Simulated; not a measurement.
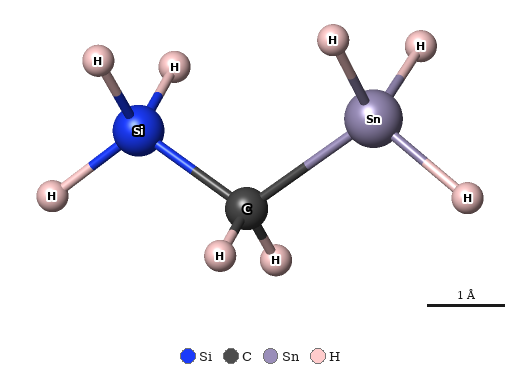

*The input geometry (ball-and-stick view, seen at a tilt). Sticks mark near contacts.*

Bond lengths as drawn: C–H 1.09 Å, C–Si 1.86 Å, C–Sn 2.15 Å, H–Si 1.49 Å and H–Sn 1.71 Å.

CH$_{8}$SiSn: molecular dynamics (part 1 of 2)

CH$_{8}$SiSn, SMILES [SiH3][CH2][SnH3], computed with RKS revPBE/def2-SVP.

The geometry comes from this level: PBE0-D4/def2-TZVP.

## Input file
```yaml
crystal:
  periodic: [false, false, false]
  atoms:
    - {symbol: Si, position_ang: [-1.014319, 1.217144, -0.518498]}
    - {symbol: C, position_ang: [-0.585248, -0.573243, -0.227136]}
    - {symbol: Sn, position_ang: [1.355195, -0.870884, 0.647405]}
    - {symbol: H, position_ang: [-2.365850, 1.374228, -1.124023]}
    - {symbol: H, position_ang: [-0.019260, 1.839949, -1.433706]}
    - {symbol: H, position_ang: [-0.991212, 1.965454, 0.768043]}
    - {symbol: H, position_ang: [-1.318237, -1.034014, 0.440488]}
    - {symbol: H, position_ang: [-0.606207, -1.125397, -1.170530]}
    - {symbol: H, position_ang: [1.422908, -0.088538, 2.163707]}
    - {symbol: H, position_ang: [1.637070, -2.542820, 0.857798]}
    - {symbol: H, position_ang: [2.550661, -0.218879, -0.382949]}
basis:
  gaussian: {orbitals: def2-SVP}
hamiltonian: {xc: {name: revPBE}}
md: {timestep: 0.5 fs, n_steps: 50, ensemble: nve, temperature: 1500, initial_velocities: maxwell_boltzmann, seed: 127}
```

Run as:
```bash
dft run in.yaml --threads 4 --pin off --events-out ev --progress --plain --max-ram 10444MiB
```

## The program's output
```
Functional definition: revPBE
  name "revPBE"
  cite "Zhang & Yang, Phys. Rev. Lett. 80, 890 (1998) doi:10.1103/PhysRevLett.80.890"
  cite "Perdew, Burke & Ernzerhof, Phys. Rev. Lett. 77, 3865 (1996) doi:10.1103/PhysRevLett.77.3865"
  parameter kappa = 1.245
  parameter beta = 0.06672455060314922
  exchange = pbe_x(kappa = kappa, mu = beta*pi^2/3)
  correlation = pbe_c(beta = beta)
1109 factors; their error is unknown
mean field evaluation 1: about -14863.9280 eV, gradient 5.4e1 eV
mean field evaluation 2: about -14848.9707 eV, gradient 8.2e1 eV
mean field evaluation 4: about -14871.3980 eV, gradient 3.1e0 eV
mean field evaluation 8: about -14871.4308 eV, gradient 4.6e-2 eV
mean field evaluation 16: about -14871.3850 eV, gradient 3.7e-5 eV
mean field -14871.38499745 eV, -546.5133184695 hartree, gradient 3.7e-5 eV, S^2 0.000000; 0 other end points of the search recorded, 0 dependent functions left out
the calculation of the forces begins
reference -14871.38505334 eV, -546.5133205236 hartree; 25, 25 occupied and 73, 73 virtual orbitals, 1109 factors
md step     0: t =     0.00 fs  T =  1500.0 K  F+E_penalty+E_count = -14871.38499745 eV  E_kin = 1.745010 eV  conserved = -14869.63998746 eV  (25 SCF iters)
these checks for a lower state are left out or cut short: starts, cluster_reference, orbital_swaps, neighbouring_geometries, increment
1109 factors; their error is unknown
mean field -14871.29929892 eV, -546.5101691067 hartree, gradient 1.5e-5 eV, S^2 0.000000; 0 other end points of the search recorded, 0 dependent functions left out
the calculation of the forces begins
reference -14871.29935473 eV, -546.5101711577 hartree; 25, 25 occupied and 73, 73 virtual orbitals, 1109 factors
md step     1: t =     0.50 fs  T =  1426.2 K  F+E_penalty+E_count = -14871.29929892 eV  E_kin = 1.659212 eV  conserved = -14869.64008733 eV  (27 SCF iters)
[... from here on the SCF iterations and repeated set-up lines of each step are left out, up to the last step ...]
md step     2: t =     1.00 fs  T =  1247.4 K  F+E_penalty+E_count = -14871.08675658 eV  E_kin = 1.451129 eV  conserved = -14869.63562759 eV  (27 SCF iters)
md step     3: t =     1.50 fs  T =  1029.1 K  F+E_penalty+E_count = -14870.82477230 eV  E_kin = 1.197153 eV  conserved = -14869.62761977 eV  (27 SCF iters)
md step     4: t =     2.00 fs  T =   871.8 K  F+E_penalty+E_count = -14870.63641209 eV  E_kin = 1.014153 eV  conserved = -14869.62225944 eV  (27 SCF iters)
md step     5: t =     2.50 fs  T =   839.1 K  F+E_penalty+E_count = -14870.60077908 eV  E_kin = 0.976181 eV  conserved = -14869.62459828 eV  (27 SCF iters)
md step     6: t =     3.00 fs  T =   905.4 K  F+E_penalty+E_count = -14870.68450905 eV  E_kin = 1.053265 eV  conserved = -14869.63124454 eV  (27 SCF iters)
md step     7: t =     3.50 fs  T =   989.5 K  F+E_penalty+E_count = -14870.78683357 eV  E_kin = 1.151119 eV  conserved = -14869.63571453 eV  (27 SCF iters)
md step     8: t =     4.00 fs  T =  1027.3 K  F+E_penalty+E_count = -14870.83124287 eV  E_kin = 1.195130 eV  conserved = -14869.63611277 eV  (27 SCF iters)
md step     9: t =     4.50 fs  T =  1001.7 K  F+E_penalty+E_count = -14870.79954109 eV  E_kin = 1.165342 eV  conserved = -14869.63419934 eV  (27 SCF iters)
md step    10: t =     5.00 fs  T =   928.0 K  F+E_penalty+E_count = -14870.71141893 eV  E_kin = 1.079531 eV  conserved = -14869.63188765 eV  (27 SCF iters)
md step    11: t =     5.50 fs  T =   831.0 K  F+E_penalty+E_count = -14870.59680574 eV  E_kin = 0.966769 eV  conserved = -14869.63003638 eV  (27 SCF iters)
md step    12: t =     6.00 fs  T =   733.0 K  F+E_penalty+E_count = -14870.48155205 eV  E_kin = 0.852775 eV  conserved = -14869.62877738 eV  (28 SCF iters)
md step    13: t =     6.50 fs  T =   649.9 K  F+E_penalty+E_count = -14870.38400241 eV  E_kin = 0.756012 eV  conserved = -14869.62799010 eV  (28 SCF iters)
md step    14: t =     7.00 fs  T =   591.8 K  F+E_penalty+E_count = -14870.31595855 eV  E_kin = 0.688420 eV  conserved = -14869.62753866 eV  (28 SCF iters)
md step    15: t =     7.50 fs  T =   564.7 K  F+E_penalty+E_count = -14870.28429357 eV  E_kin = 0.656946 eV  conserved = -14869.62734754 eV  (28 SCF iters)
md step    16: t =     8.00 fs  T =   571.2 K  F+E_penalty+E_count = -14870.29192428 eV  E_kin = 0.664523 eV  conserved = -14869.62740102 eV  (28 SCF iters)
md step    17: t =     8.50 fs  T =   610.6 K  F+E_penalty+E_count = -14870.33801151 eV  E_kin = 0.710285 eV  conserved = -14869.62772616 eV  (28 SCF iters)
md step    18: t =     9.00 fs  T =   678.4 K  F+E_penalty+E_count = -14870.41758484 eV  E_kin = 0.789209 eV  conserved = -14869.62837581 eV  (26 SCF iters)
md step    19: t =     9.50 fs  T =   766.3 K  F+E_penalty+E_count = -14870.52083336 eV  E_kin = 0.891415 eV  conserved = -14869.62941854 eV  (28 SCF iters)
md step    20: t =    10.00 fs  T =   860.8 K  F+E_penalty+E_count = -14870.63227456 eV  E_kin = 1.001353 eV  conserved = -14869.63092163 eV  (27 SCF iters)
md step    21: t =    10.50 fs  T =   943.1 K  F+E_penalty+E_count = -14870.73010483 eV  E_kin = 1.097191 eV  conserved = -14869.63291402 eV  (27 SCF iters)
md step    22: t =    11.00 fs  T =   989.6 K  F+E_penalty+E_count = -14870.78646348 eV  E_kin = 1.151211 eV  conserved = -14869.63525270 eV  (27 SCF iters)
md step    23: t =    11.50 fs  T =   974.3 K  F+E_penalty+E_count = -14870.77076080 eV  E_kin = 1.133454 eV  conserved = -14869.63730699 eV  (27 SCF iters)
md step    24: t =    12.00 fs  T =   879.5 K  F+E_penalty+E_count = -14870.66068938 eV  E_kin = 1.023154 eV  conserved = -14869.63753556 eV  (27 SCF iters)
md step    25: t =    12.50 fs  T =   715.0 K  F+E_penalty+E_count = -14870.46565374 eV  E_kin = 0.831772 eV  conserved = -14869.63388127 eV  (27 SCF iters)
md step    26: t =    13.00 fs  T =   539.1 K  F+E_penalty+E_count = -14870.25360810 eV  E_kin = 0.627125 eV  conserved = -14869.62648336 eV  (27 SCF iters)
md step    27: t =    13.50 fs  T =   447.5 K  F+E_penalty+E_count = -14870.14132261 eV  E_kin = 0.520547 eV  conserved = -14869.62077568 eV  (27 SCF iters)
md step    28: t =    14.00 fs  T =   507.3 K  F+E_penalty+E_count = -14870.21315451 eV  E_kin = 0.590139 eV  conserved = -14869.62301562 eV  (27 SCF iters)
md step    29: t =    14.50 fs  T =   691.7 K  F+E_penalty+E_count = -14870.43586635 eV  E_kin = 0.804648 eV  conserved = -14869.63121873 eV  (27 SCF iters)
md step    30: t =    15.00 fs  T =   900.5 K  F+E_penalty+E_count = -14870.68556227 eV  E_kin = 1.047616 eV  conserved = -14869.63794629 eV  (27 SCF iters)
md step    31: t =    15.50 fs  T =  1041.7 K  F+E_penalty+E_count = -14870.85161734 eV  E_kin = 1.211906 eV  conserved = -14869.63971157 eV  (27 SCF iters)
md step    32: t =    16.00 fs  T =  1079.0 K  F+E_penalty+E_count = -14870.89320008 eV  E_kin = 1.255290 eV  conserved = -14869.63790994 eV  (27 SCF iters)
md step    33: t =    16.50 fs  T =  1023.7 K  F+E_penalty+E_count = -14870.82580374 eV  E_kin = 1.190903 eV  conserved = -14869.63490073 eV  (27 SCF iters)
md step    34: t =    17.00 fs  T =   907.8 K  F+E_penalty+E_count = -14870.68811589 eV  E_kin = 1.056065 eV  conserved = -14869.63205089 eV  (27 SCF iters)
md step    35: t =    17.50 fs  T =   765.4 K  F+E_penalty+E_count = -14870.52021557 eV  E_kin = 0.890395 eV  conserved = -14869.62982020 eV  (27 SCF iters)
md step    36: t =    18.00 fs  T =   624.7 K  F+E_penalty+E_count = -14870.35493410 eV  E_kin = 0.726681 eV  conserved = -14869.62825352 eV  (28 SCF iters)
md step    37: t =    18.50 fs  T =   506.0 K  F+E_penalty+E_count = -14870.21598193 eV  E_kin = 0.588705 eV  conserved = -14869.62727736 eV  (28 SCF iters)
md step    38: t =    19.00 fs  T =   422.6 K  F+E_penalty+E_count = -14870.11840061 eV  E_kin = 0.491601 eV  conserved = -14869.62679974 eV  (26 SCF iters)
md step    39: t =    19.50 fs  T =   380.7 K  F+E_penalty+E_count = -14870.06963708 eV  E_kin = 0.442915 eV  conserved = -14869.62672256 eV  (28 SCF iters)
md step    40: t =    20.00 fs  T =   381.6 K  F+E_penalty+E_count = -14870.07087853 eV  E_kin = 0.443932 eV  conserved = -14869.62694655 eV  (28 SCF iters)
md step    41: t =    20.50 fs  T =   422.1 K  F+E_penalty+E_count = -14870.11849068 eV  E_kin = 0.491094 eV  conserved = -14869.62739633 eV  (28 SCF iters)
md step    42: t =    21.00 fs  T =   496.1 K  F+E_penalty+E_count = -14870.20516755 eV  E_kin = 0.577109 eV  conserved = -14869.62805831 eV  (28 SCF iters)
md step    43: t =    21.50 fs  T =   594.2 K  F+E_penalty+E_count = -14870.32023028 eV  E_kin = 0.691216 eV  conserved = -14869.62901429 eV  (28 SCF iters)
md step    44: t =    22.00 fs  T =   703.3 K  F+E_penalty+E_count = -14870.44864543 eV  E_kin = 0.818210 eV  conserved = -14869.63043574 eV  (28 SCF iters)
md step    45: t =    22.50 fs  T =   805.0 K  F+E_penalty+E_count = -14870.56896336 eV  E_kin = 0.936474 eV  conserved = -14869.63248946 eV  (28 SCF iters)
md step    46: t =    23.00 fs  T =   874.0 K  F+E_penalty+E_count = -14870.65179805 eV  E_kin = 1.016736 eV  conserved = -14869.63506162 eV  (27 SCF iters)
md step    47: t =    23.50 fs  T =   881.8 K  F+E_penalty+E_count = -14870.66312491 eV  E_kin = 1.025876 eV  conserved = -14869.63724859 eV  (27 SCF iters)
md step    48: t =    24.00 fs  T =   810.1 K  F+E_penalty+E_count = -14870.57943306 eV  E_kin = 0.942431 eV  conserved = -14869.63700227 eV  (27 SCF iters)
md step    49: t =    24.50 fs  T =   674.9 K  F+E_penalty+E_count = -14870.41747141 eV  E_kin = 0.785093 eV  conserved = -14869.63237875 eV  (27 SCF iters)
these checks for a lower state are left out or cut short: starts, cluster_reference, orbital_swaps, neighbouring_geometries, increment
1109 factors; their error is unknown
mean field -14870.25716659 eV, -546.4718714499 hartree, gradient 2.2e-5 eV, S^2 0.000000; 0 other end points of the search recorded, 0 dependent functions left out
the calculation of the forces begins
reference -14870.25722221 eV, -546.4718734940 hartree; 25, 25 occupied and 73, 73 virtual orbitals, 1109 factors
1109 factors; their error is unknown
mean field evaluation 416: about -14870.2571 eV, gradient 1.6e-1 eV
mean field -14870.25716659 eV, -546.4718714499 hartree, gradient 2.1e-5 eV, S^2 0.000000; 1 other end points of the search recorded, 0 dependent functions left out
the calculation of the forces begins
reference -14870.25722221 eV, -546.4718734940 hartree; 25, 25 occupied and 73, 73 virtual orbitals, 1109 factors
md step    50: t =    25.00 fs  T =   543.2 K  F+E_penalty+E_count = -14870.25716659 eV  E_kin = 0.631917 eV  conserved = -14869.62524970 eV  (27 SCF iters)
```

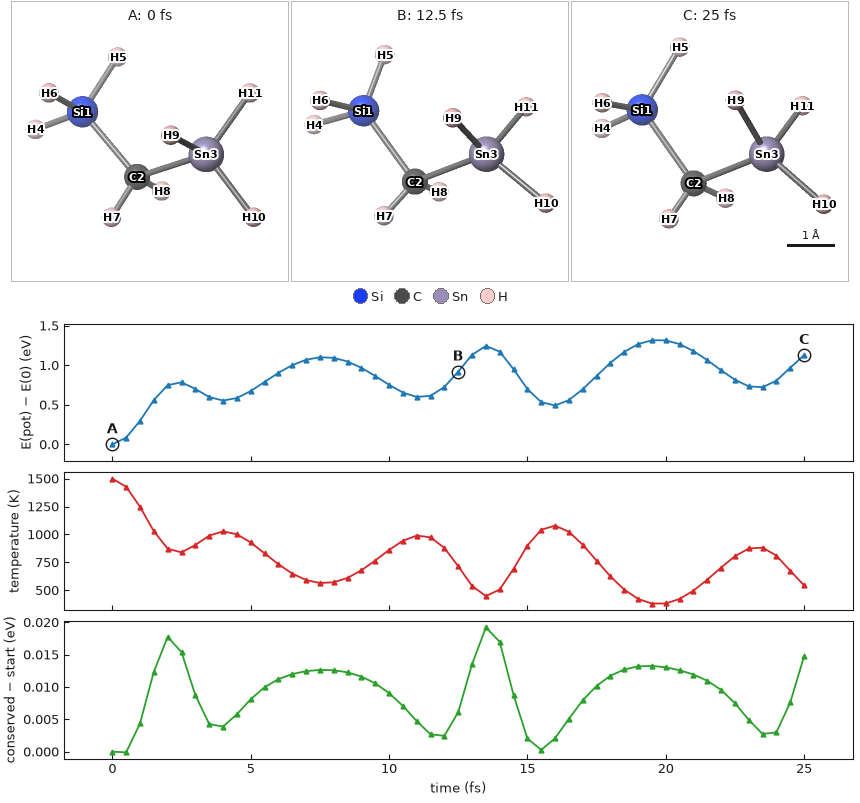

*Frames of the molecular dynamics (ball-and-stick, seen at a tilt) above the curves, on which the letters mark them.*

The trajectory kept here has 51 frames over 25 fs. The temperature starts at 1500 K, ranges from 381 to 1500 K and averages 682 K over the second half. The potential energy ends 1.128 eV above its first value. The conserved quantity stays within 0.019 eV. After an unweighted best fit of the last frame on the first, the root-mean-square displacement is 0.42 Å, and H11 has moved furthest (0.69 Å).

```
Total energy: -14870.25722221 eV, -546.4718734940 hartree
Atom 0 at    -0.996144     1.257450    -0.503350 Å, force    -0.349315    -0.332147     0.221544 eV/Å
Atom 1 at    -0.725192    -0.660575    -0.305319 Å, force     6.316850     3.014528    -3.419133 eV/Å
Atom 2 at     1.362020    -0.874881     0.655962 Å, force     0.225297     0.554029    -0.651725 eV/Å
Atom 3 at    -2.301305     1.328642    -1.414025 Å, force     1.012642     0.412275     0.655631 eV/Å
Atom 4 at     0.256175     2.044699    -1.047172 Å, force    -0.943376    -0.587463     0.138756 eV/Å
Atom 5 at    -1.222303     1.812290     0.965568 Å, force    -0.051313    -0.300221    -1.132377 eV/Å
Atom 6 at    -1.436769    -1.066326     0.197821 Å, force    -5.450055    -2.960350     4.041186 eV/Å
Atom 7 at    -0.563230    -1.274573    -1.229397 Å, force    -0.089112     0.546873     0.105512 eV/Å
Atom 8 at     1.722950     0.466808     1.823025 Å, force    -0.241602    -0.684347    -0.421814 eV/Å
Atom 9 at     2.134509    -2.412961     1.248072 Å, force    -0.578726     0.692112    -0.302401 eV/Å
Atom 10 at     2.077174    -0.340206    -0.923275 Å, force     0.148711    -0.355288     0.764821 eV/Å
Dipole moment:    -0.132501    -0.173967     0.021732 e Å
```

## Trajectory as extended XYZ (Å, eV, eV/Å), 19 of the 51 frames kept, from step=0 to step=50
```
11
Properties=species:S:1:pos:R:3:forces:R:3 step=0 time_fs=0.0 energy=-14871.38500 temperature=1500.0
Si   -1.0143    1.2171   -0.5185   -0.0714   0.1985  -0.0427
C    -0.5852   -0.5732   -0.2271    0.0293   0.0855   0.0081
Sn    1.3552   -0.8709    0.6474    0.2459  -0.0785   0.1130
H    -2.3659    1.3742   -1.1240   -0.3260   0.0476  -0.1466
H    -0.0193    1.8399   -1.4337    0.2138   0.1679  -0.2198
H    -0.9912    1.9655    0.7680   -0.0105   0.1968   0.2887
H    -1.3182   -1.0340    0.4405   -0.3875  -0.2529   0.3412
H    -0.6062   -1.1254   -1.1705   -0.0201  -0.3000  -0.4900
H     1.4229   -0.0885    2.1637    0.0226   0.1477   0.3003
H     1.6371   -2.5428    0.8578    0.0611  -0.3348   0.0442
H     2.5507   -0.2189   -0.3829    0.2428   0.1220  -0.1965
11
Properties=species:S:1:pos:R:3:forces:R:3 step=3 time_fs=1.5 energy=-14870.82477 temperature=1029.1
Si   -1.0131    1.2152   -0.5150    1.7480   0.4631  -1.1872
C    -0.6013   -0.5868   -0.2233    4.6703   2.5531  -4.4154
Sn    1.3553   -0.8709    0.6486    0.4620  -0.1766   0.1291
H    -2.3047    1.3996   -1.1146   -1.3202   0.0689  -0.6269
H     0.0150    1.9381   -1.4947   -0.6569  -0.5921   0.7745
H    -1.0378    1.9314    0.7425    0.0734   0.6083   1.0110
H    -1.2860   -0.9484    0.3552   -4.8623  -2.8610   4.1285
H    -0.6007   -1.0967   -1.2110   -0.0523  -0.1299   0.1491
H     1.4353   -0.0322    2.1743    0.0347  -0.0882  -0.1142
H     1.7113   -2.5677    0.8530   -0.0782   0.1265   0.0515
H     2.5236   -0.2405   -0.4739   -0.0185   0.0280   0.1001
11
Properties=species:S:1:pos:R:3:forces:R:3 step=6 time_fs=3.0 energy=-14870.68451 temperature=905.4
Si   -1.0105    1.2137   -0.5124    2.5348   0.7573  -1.6669
C    -0.6098   -0.5962   -0.2267    3.8752   1.8660  -3.8351
Sn    1.3554   -0.8709    0.6499    0.7088  -0.2613   0.0866
H    -2.2712    1.4264   -1.1182   -1.7755   0.0581  -0.8836
H     0.0360    2.0241   -1.5398   -1.0170  -1.0386   1.2835
H    -1.0828    1.9100    0.7379    0.1216   0.7596   1.3097
H    -1.3484   -0.9181    0.3497   -3.8805  -2.2150   3.0442
H    -0.5963   -1.0710   -1.2485   -0.1316  -0.0900   0.6481
H     1.4484    0.0222    2.1826    0.0330  -0.2968  -0.4494
H     1.7839   -2.5899    0.8493   -0.2278   0.5118   0.0600
H     2.4962   -0.2615   -0.5626   -0.2410  -0.0510   0.4030
```

Timing: the run behind this (11 atoms in its input) took 45 s (wall time) on 4 threads of Arm Neoverse V1. The host was shared with other jobs. The program was a development build.
